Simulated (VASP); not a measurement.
# A VASP study of BiPO4 (r2SCAN): structure first, properties next, part 3 of 5

Aim: relax BiPO4, then compute properties on the relaxed cell. The start is a computed cell from the Materials Project.

VASP 6.6.1; r2SCAN; plane waves and PAW (Bi_d, P, O).

So far, gap on the k-mesh (eV): step 2 (relaxing cell and atoms (r2SCAN)) 4.58.

## 5. Density of states (r2SCAN)

A density of states needs more k-points than a total energy; ISMEAR = -5 takes tetrahedra, and LORBIT projects the states on the PAW spheres. The mesh is finer than in the run before.

INCAR

```
SYSTEM = BiPO4
PREC = Accurate
ENCUT = 520
EDIFF = 1E-06
NELM = 100
ISMEAR = -5
SIGMA = 0.05
LREAL = .FALSE.
ALGO = Normal
METAGGA = R2SCAN
LASPH = .TRUE.
NBANDS = 72
LORBIT = 11
LWAVE = .FALSE.
LCHARG = .FALSE.
KPAR = 8
NEDOS = 2001
```

POSCAR

```
BiPO4
1.0
    4.7344267995      0.0000000000      0.0079846223
    0.0000000000      7.1869215062      0.0000000000
   -0.4378036608      0.0000000000      4.7140852845
Bi P O
2 2 8
Direct
    0.8667411071      0.2500000000      0.8647137891
    0.1332588929      0.7500000000      0.1352862109
    0.3446782425      0.2500000000      0.3410283785
    0.6553217575      0.7500000000      0.6589716215
    0.1916799122      0.4175712497      0.1885863219
    0.6875040326      0.7500000000      0.3402228069
    0.8083200878      0.9175712497      0.8114136781
    0.8083200878      0.5824287503      0.8114136781
    0.1916799122      0.0824287503      0.1885863219
    0.3124959674      0.2500000000      0.6597771931
    0.6632187432      0.2500000000      0.3068349532
    0.3367812568      0.7500000000      0.6931650468
```

KPOINTS

```
Automatic mesh
0
Gamma
7 5 7
0 0 0
```

The projector-augmented-wave data sets are Bi_d, P and O (PBE family, release 64).

Started as:

```bash
$ mpirun -np 8 vasp_std
```

Output:

```text
[... set-up lines as in an earlier step ...]
 entering main loop
       N       E                     dE             d eps       ncg     rms          rms(c)
DAV:   1     0.890048981131E+03    0.89005E+03   -0.42771E+04 10832   0.139E+03
DAV:   2    -0.830404704195E+02   -0.97309E+03   -0.88680E+03 11536   0.407E+02
DAV:   3    -0.239429604421E+03   -0.15639E+03   -0.15154E+03 12288   0.167E+02
DAV:   4    -0.246578723255E+03   -0.71491E+01   -0.70948E+01 13088   0.377E+01
DAV:   5    -0.246838849700E+03   -0.26013E+00   -0.26005E+00 14920   0.720E+00    0.344E+01
DAV:   6    -0.207269921185E+03    0.39569E+02   -0.17633E+01 14920   0.337E+01    0.179E+01
DAV:   7    -0.207937246332E+03   -0.66733E+00   -0.69787E+00 15296   0.124E+01    0.525E+00
DAV:   8    -0.208037307579E+03   -0.10006E+00   -0.89537E-01 13952   0.572E+00    0.255E+00
DAV:   9    -0.208062171254E+03   -0.24864E-01   -0.19312E-01 14032   0.250E+00    0.751E-01
DAV:  10    -0.208063368630E+03   -0.11974E-02   -0.22555E-02 12368   0.664E-01    0.471E-01
DAV:  11    -0.208063276183E+03    0.92446E-04   -0.51933E-03 16032   0.460E-01    0.133E-01
DAV:  12    -0.208063315498E+03   -0.39315E-04   -0.83694E-04 13352   0.166E-01    0.106E-01
DAV:  13    -0.208063359722E+03   -0.44224E-04   -0.13243E-04 13344   0.758E-02    0.164E-02
DAV:  14    -0.208063361950E+03   -0.22276E-05   -0.16029E-05 13424   0.244E-02    0.812E-03
DAV:  15    -0.208063362022E+03   -0.72209E-07   -0.16044E-06 10920   0.523E-03
   1 F= -.20806336E+03 E0= -.20806336E+03  d E =0.000000E+00
```

Elapsed: 3 min, on 8 MPI ranks of Intel Xeon 6975P-C (Granite Rapids), shared host; peak memory 5.8 GiB.

Parts of OUTCAR (step 5):

```text
   k-points           NKPTS =     75   k-points in BZ     NKDIM =     75   number of bands    NBANDS=     72

   NELECT =      88.0000    total number of electrons

 E-fermi :   3.4567

 k-point     1 :       0.0000    0.0000    0.0000
  band No.  band energies     occupation
    ...
     40       1.9926      2.00000
     41       2.0862      2.00000
     42       2.3014      2.00000
     43       2.3757      2.00000
     44       2.5294      2.00000
     45       8.8812      0.00000
     46       9.7433      0.00000
     47       9.9362      0.00000
     48      10.0056      0.00000
     49      10.3539      0.00000
    ...

  Total        0.0539899     -0.0416138      0.0423695      0.0000000      0.0000000      0.0051909
  in kB        0.5391969     -0.4155965      0.4231442      0.0000000      0.0000000      0.0518411
  external PRESSURE =       0.1822482 kB  Pullay stress =       0.0000000 kB

 POSITION                                       TOTAL-FORCE (eV/Angst)
 -----------------------------------------------------------------------------------
      3.72495      1.79673      4.08326        -0.005825      0.000000     -0.005778
      0.57168      5.39019      0.63881         0.005825      0.000000      0.005778
      1.48255      1.79673      1.61039        -0.001434      0.000000      0.000856
      2.81407      5.39019      3.11168         0.001434     -0.000000     -0.000856
      0.82493      3.00105      0.89054        -0.004109     -0.002088     -0.000720
      3.10599      5.39019      1.60933        -0.002125      0.000000     -0.001607
      3.47169      6.59451      3.83153         0.004109     -0.002088      0.000720
      3.47169      4.18587      3.83153         0.004109      0.002088      0.000720
      0.82493      0.59241      0.89054        -0.004109      0.002088     -0.000720
      1.19064      1.79673      3.11274         0.002125      0.000000      0.001607
      3.00563      1.79673      1.45174         0.000054      0.000000     -0.006026
      1.29100      5.39019      3.27033        -0.000054      0.000000      0.006026
 -----------------------------------------------------------------------------------
    total drift:                               -0.000000     -0.000000     -0.000000

  FREE ENERGIE OF THE ION-ELECTRON SYSTEM (eV)
  ---------------------------------------------------
  free  energy   TOTEN  =      -208.0633620221 eV

  energy  without entropy=     -208.0633620221  energy(sigma->0) =     -208.06336202

[... 7 parts as in an earlier step ...]

[... 9 further parts left out ...]
```

Numbers from this step:

```
irreducible k-points           : 75
free energy (TOTEN)            : -208.0634 eV
Fermi energy                   : 3.457 eV
pressure                       : 0.01822 GPa
valence top at k               : -0.4286, 0.4, 0.1429
conduction bottom at k         : 0.4286, 0, 0
least direct gap at k          : 0.4286, 0.2, 0
gap on the k-mesh              : 4.467 eV
least direct gap on the k-mesh : 4.790 eV
```

The density of states has structure finer than the step of the table below, so its rows give means over 2 eV, whole bins alone (the curve runs from -12.0 to 9.88 eV). Peaks (eV: height): total -4.8: 11.7, -2.2: 18.9, -1.9: 11.8, -0.6: 13.7; O p -2.2: 12.3, -1.9: 7.39, -1.2: 7.77, -0.6: 9.56; Bi p -3.7: 0.467, 5.2: 2.46, 6.5: 3.51; P p -9.7: 0.207, -6.3: 0.814, -5.3: 1.09, -4.8: 1.66; O s -7.6: 0.816, -5.3: 0.422, -4.8: 0.548, 5.2: 0.436.

States under -12.0 eV and over 9.9 eV are left out. Density of states against energy, zero at the valence-band top; means over each step; values in states/eV/cell:

```tsv
energy (eV)	total	O p	Bi p	P p	O s	Bi s	P s
-10	2.00	0.341	0.00337	0.0380	0.0466	1.03	0.0827
-8	1.64	0.599	0.0487	0.0232	0.245	0.0806	0.284
-6	4.04	1.90	0.150	0.504	0.204	0.0982	0.0655
-4	5.34	2.81	0.221	0.387	0.154	0.0824	0.0146
-2	9.21	5.92	0.154	0.0542	0.0474	0.163	0.00630
0	3.74	2.57	0.0320	0.00894	0.0188	0.195	0.00201
2	0	0	0	0	0	0	0
4	0.353	0.0285	0.147	0.00561	0.0300	0.00267	0.00225
6	5.41	0.827	2.43	0.0935	0.245	0.0199	0.0315
8	0.288	0.0550	0.116	0.00185	0.00902	0.00311	0.00180
```

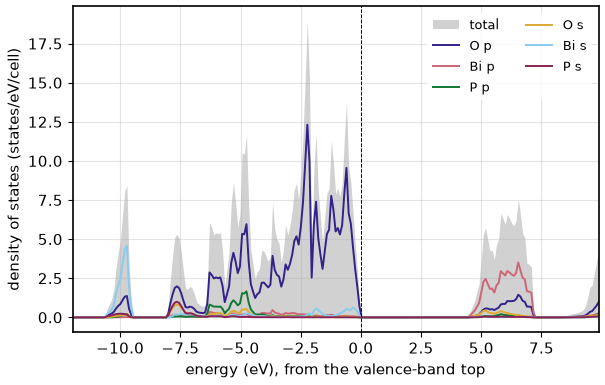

Density of states, plotted against energy.

The gap on this mesh is 4.47 eV, over the 4.34 eV of the band run, since this mesh misses a band edge. In the top eV of the valence band the largest shares in the PAW spheres are O p 69 % and Bi s 5 %; in the lowest eV of the conduction band, Bi p 43 %, O p 10 % and O s 7 %. The rest lies in smaller channels or between the spheres.

[end of part 3 of 5]

[Lines on the potential files, build, host, timing and source positions are cut from VASP's logs without a mark.]

[Logs are printed without paths, hosts, clocks, repeated set-up lines and the standing remarks that a program may print on its own settings, such as how far it seeks lower states.]

[Hosts, paths, dates, database ids (printed as entryN), source tags and the programs' standing remarks are cut or masked in the printed files.]

[A measured line is paired with the nearest computed mode of its activity, which favours agreement.]

[In band tables of VASP the shares of atoms and orbitals are scaled to a sum of 1 inside the atoms' spheres.]
